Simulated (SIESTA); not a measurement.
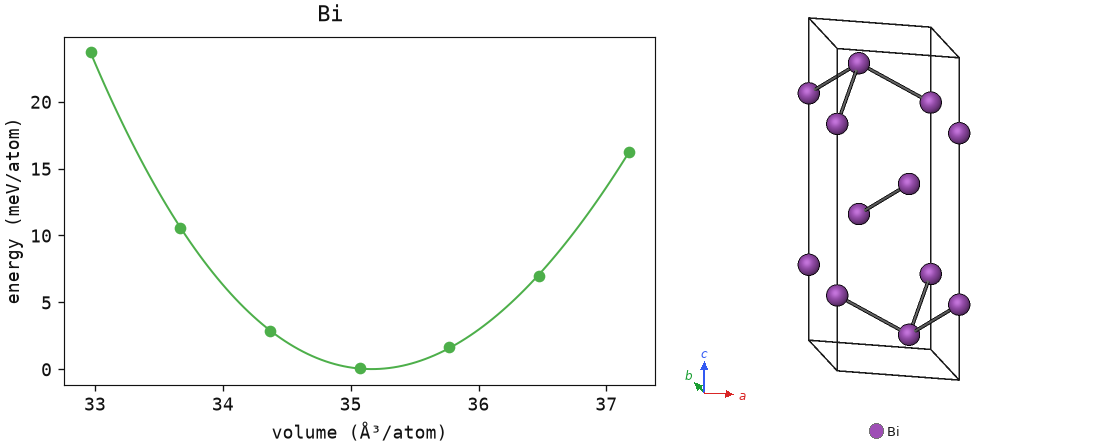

The picture above shows the energy against volume for Bi, space group R-3m (No. 166). The conventional cell is drawn beside the plot.

Structure:
```
CELL_PARAMETERS angstrom
2.26750 1.30914 3.93800
-2.26750 1.30914 3.93800
0.00000 -2.61828 3.93800
ATOMIC_POSITIONS crystal
Bi 0.76600 0.76600 0.76600
Bi 0.23400 0.23400 0.23400
```

How it was computed, with SIESTA 5.4.2: DFT in numerical atomic orbitals with pseudopotentials, no spin polarisation; energies at scaled volumes of the given cell, shape and fractions fixed, counted from the fit's minimum, third-order Birch-Murnaghan fit. Level: PBEsol.

k mesh 7×7×7; occupations Fermi–Dirac; smearing width 0.05 eV; potentials PseudoDojo 0.4 standard, converted to PSML, two zetas on semicore shells; program settings basis DZP, mesh cutoff 500 Ry.

This calculation gives: equilibrium volume 35.16 Å³/atom and bulk modulus 49.5 GPa.

Now the level changes from PBEsol to LDA. How do these quantities change?

The equilibrium volume falls from 35.16 to 34.28 Å³/atom (−2.5 %) and the bulk modulus rises from 49.5 to 52.3 GPa (+5.7 %).

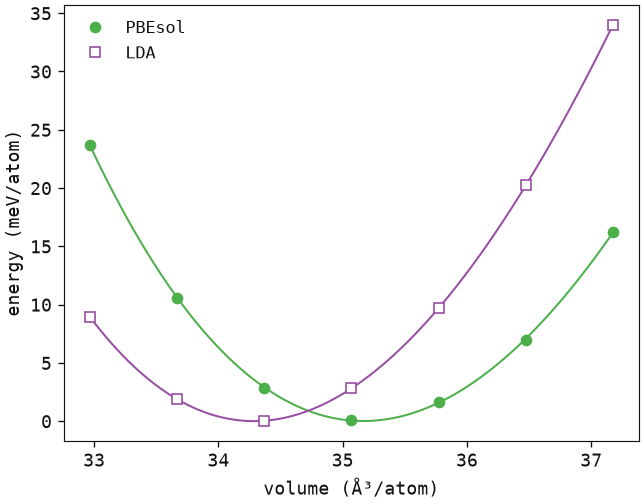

The two results together.

For both, limits of the calculation: mulliken charges of long orbitals; spin-orbit coupling left out, heavy elements; shape and atomic fractions are frozen while scaling, which makes layered, chain and framework solids too stiff.

V0 and the bulk modulus come from third-order Birch–Murnaghan fits.

Wall-clock times with 2 atoms in the input: LDA single point (7 runs), 24 to 28 s each; PBEsol single point (7 runs), 32 to 41 s each; LDA equation of state, 3 min; PBEsol equation of state, 4.2 min. They ran on one thread of AMD EPYC 7R43 (Zen 3). This isn't a like-for-like benchmark. The hosts were shared with other jobs.
